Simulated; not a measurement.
**SiGeN (quartet): inputs that go wrong**

3 inputs are run for SiGeN (quartet) as typed; the log has to tell whether the result can be used and what must change.

Program: an electronic-structure code, Gaussian basis. Level of theory: the settings change from run to run. These are calculated values, not measurements.

41 further runs of the same task are left out: 10 for a known fault of the program, 16 that didn't finish, 15 set aside as unsound or not needed. Runs told in other sessions of the task aren't counted.

## (1) What is computed

The geometry is a PBE0/def2-TZVP stationary point (not a proven minimum). No spin-orbit coupling is included. The filled d shell of Ge may be among the frozen orbitals whatever the setting's name suggests.

3 atoms, charge 0, spin multiplicity 4.

Atoms are counted from 1 here; the program's logs count them from 0.

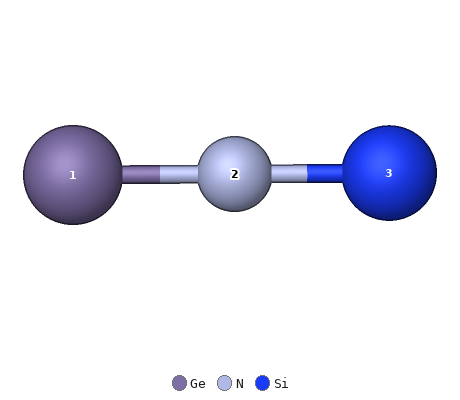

The structure; germanium purple, nitrogen light blue, silicon blue; atoms are numbered from 1 in the order of the file.

## (2) Try 1

The input, in.yaml:

```yaml
crystal:
  periodic: [false, false, false]
  atoms:
    - {symbol: Ge, position_ang: [0.000000, 0.000000, 1.693800]}
    - {symbol: N, position_ang: [0.000000, 0.000000, -0.024900]}
    - {symbol: Si, position_ang: [0.000000, 0.000000, -1.668900]}
basis:
  gaussian: {orbitals: def2-SVP}
magnetization: {spin_polarized: false, initial_magnetization: 3}
hamiltonian: {xc: pbe0}
correlation: {method: fic_mrcisd_q, electrons: valence, active_space: {window: {electrons: 5, orbitals: 5}}}
```

Started as:

```sh
dft run in.yaml --threads 1 --pin off --events-out ev --progress --plain --max-ram 2393MiB
```

The log of the run:

```text
Error: invalid value for `correlation.active_space`: it starts from restricted Hartree–Fock orbitals; set hamiltonian.xc: hf without magnetization.spin_polarized
```

It took 0.03 s on 1 thread of Arm Neoverse V1, shared host.

Diagnosis: The run was refused. An active space is asked on a functional's orbitals. Fix: start from Hartree-Fock.

## (3) Try 2

The input, in.yaml:

```yaml
crystal:
  periodic: [false, false, false]
  atoms:
    - {symbol: Ge, position_ang: [0.000000, 0.000000, 1.693800]}
    - {symbol: N, position_ang: [0.000000, 0.000000, -0.024900]}
    - {symbol: Si, position_ang: [0.000000, 0.000000, -1.668900]}
basis:
  gaussian: {orbitals: cc-pVDZ}
magnetization: {spin_polarized: false, initial_magnetization: 3}
correlation: {method: mp2, frozen_orbitals: {Ge: 9}}
accuracy: high
```

Same command.

The log of the run:

```text
Functional definition: HF
  name "HF"
  cite "Fock, Z. Phys. 61, 126 (1930) doi:10.1007/BF01340294"
  parent pbe
  exchange = exact_x
  correlation = 0
Error: "frozen_orbitals" has no count for N
```

Run time: 0.03 s. Hardware: 1 thread of Arm Neoverse V1, shared host.

Diagnosis: The run was refused. The frozen-orbital counts are incomplete or too large. To mend it, leave frozen_orbitals out, or give each element a count that its core has.

## (4) Try 3

The input, in.yaml:

```yaml
crystal:
  periodic: [false, false, false]
  atoms:
    - {symbol: Ge, position_ang: [0.000000, 0.000000, 1.693800]}
    - {symbol: N, position_ang: [0.000000, 0.000000, -0.024900]}
    - {symbol: Si, position_ang: [0.000000, 0.000000, -1.668900]}
basis:
  gaussian: {orbitals: cc-pVDZ}
magnetization: {spin_polarized: false, initial_magnetization: 3}
correlation: {active_space: {window: {electrons: 5, orbitals: 5}, states: [{multiplicity: 4, irrep: 12, weights: [1]}]}}
```

The command is unchanged.

The log of the run:

```text
Functional definition: HF
  name "HF"
  cite "Fock, Z. Phys. 61, 126 (1930) doi:10.1007/BF01340294"
  parent pbe
  exchange = exact_x
  correlation = 0
1126 factors; integrals over basis functions are off by at most 1.7e-7 eV
mean field evaluation 1: about -65809.3349 eV, gradient 2.8e1 eV
mean field evaluation 2: about -65809.3413 eV, gradient 2.8e1 eV
mean field evaluation 4: about -65811.4814 eV, gradient 2.8e0 eV
mean field evaluation 8: about -65811.5348 eV, gradient 4.9e-1 eV
mean field evaluation 16: about -65813.0086 eV, gradient 2.1e-5 eV
mean field evaluation 32: about -65812.4482 eV, gradient 8.1e-2 eV
mean field evaluation 64: about -65812.5577 eV, gradient 9.2e-3 eV
mean field evaluation 96: about -65812.5488 eV, gradient 5.6e-1 eV
mean field evaluation 128: about -65812.4484 eV, gradient 6.5e-3 eV
mean field evaluation 160: about -65812.5330 eV, gradient 6.3e-1 eV
mean field evaluation 192: about -65811.5314 eV, gradient 1.2e0 eV
mean field -65813.02956757 eV, -2418.5842269345 hartree, gradient 2.0e-6 eV, S^2 3.750000; 18 other end points of the search recorded, 0 dependent functions left out
reference -65813.02956757 eV, -2418.5842269345 hartree; 28, 25 occupied and 31, 34 virtual orbitals, 1126 factors
Error: the irrep 12 is not accepted for these orbitals, which take A1, B1, B2, A2, or 1 to 4
```

Wall time 14 s (1 thread of Arm Neoverse V1, shared host).

**Diagnosis.** The run stopped with an error. The symmetry label isn't among those of the (sub)group in which the program labels its orbitals. Cure: name an irrep that the log lists.

## (5) Summary

```tsv
try	level	ended	cause	time
1	MRCISD+Q(5,5)/def2-SVP	refused	an active space is asked on a functional's orbitals	0.03 s
2	MP2 on ROHF/cc-pVDZ	refused	the frozen-orbital counts are incomplete or too large	0.03 s
3	CASSCF(5,5)/cc-pVDZ	stopped by an error	the symmetry label isn't among those of the (sub)group in which the program labels its orbitals	14 s
```

2 refused, 1 stopped by an error.
